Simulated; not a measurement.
# Atomic motion in the optical modes of Rb₂Te

Rb₂Te, cubic, space group Fm3̄m (No. 225). The arrows show how the atoms move in two of the vibrations at the zone centre; half a period later all arrows turn round. Modes computed with LDA from force constants that density-functional perturbation theory gave on 2 × 2 × 2 wavevectors (a plane-wave cutoff of 420 eV and 6 × 6 × 6 k-points), at the computed lattice constants.

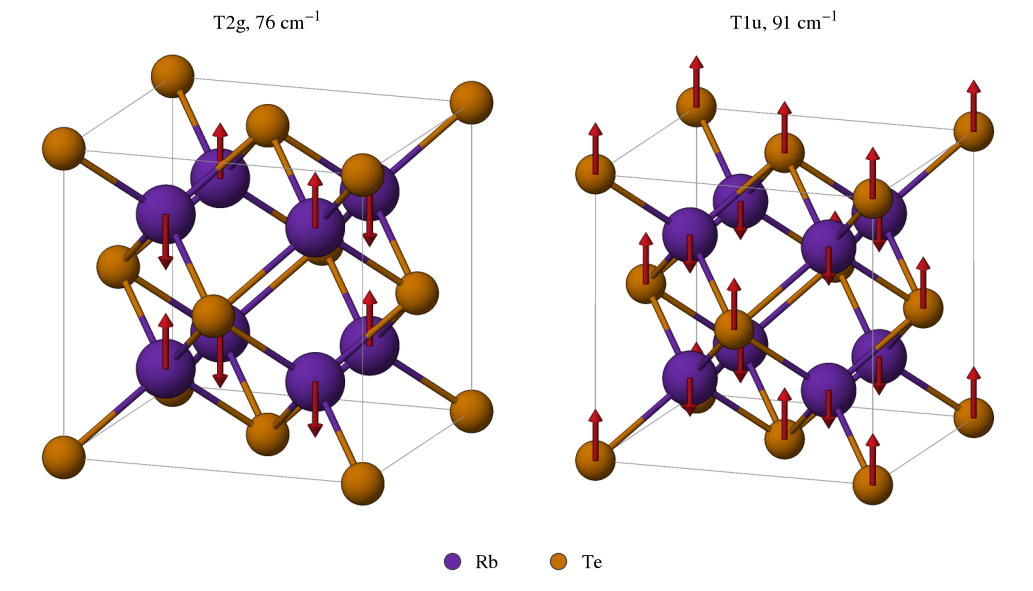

- The T2g mode at 76 cm⁻¹ is threefold, so the motion can also point elsewhere; in it the Te atom stays at rest and the Rb atoms move. It absorbs no infrared light.
- The T1u mode at 91 cm⁻¹ is threefold, so the motion can also point elsewhere; in it Te has 57 % of the kinetic energy. It absorbs infrared light.
- The electric field that a polar vibration sets up near the zone centre splits off a longitudinal mode at a higher frequency, which isn't drawn here.

Whether Rb₂Te takes this structure at room conditions isn't tested here.

Measured cost: 73 s on 2 threads of Intel Xeon 6975P-C (Granite Rapids), shared host (DFPT phonons, LDA, Rb2Te, 3 atoms, k-mesh 6×6×6, cutoff 420 eV, q-mesh 2×2×2).
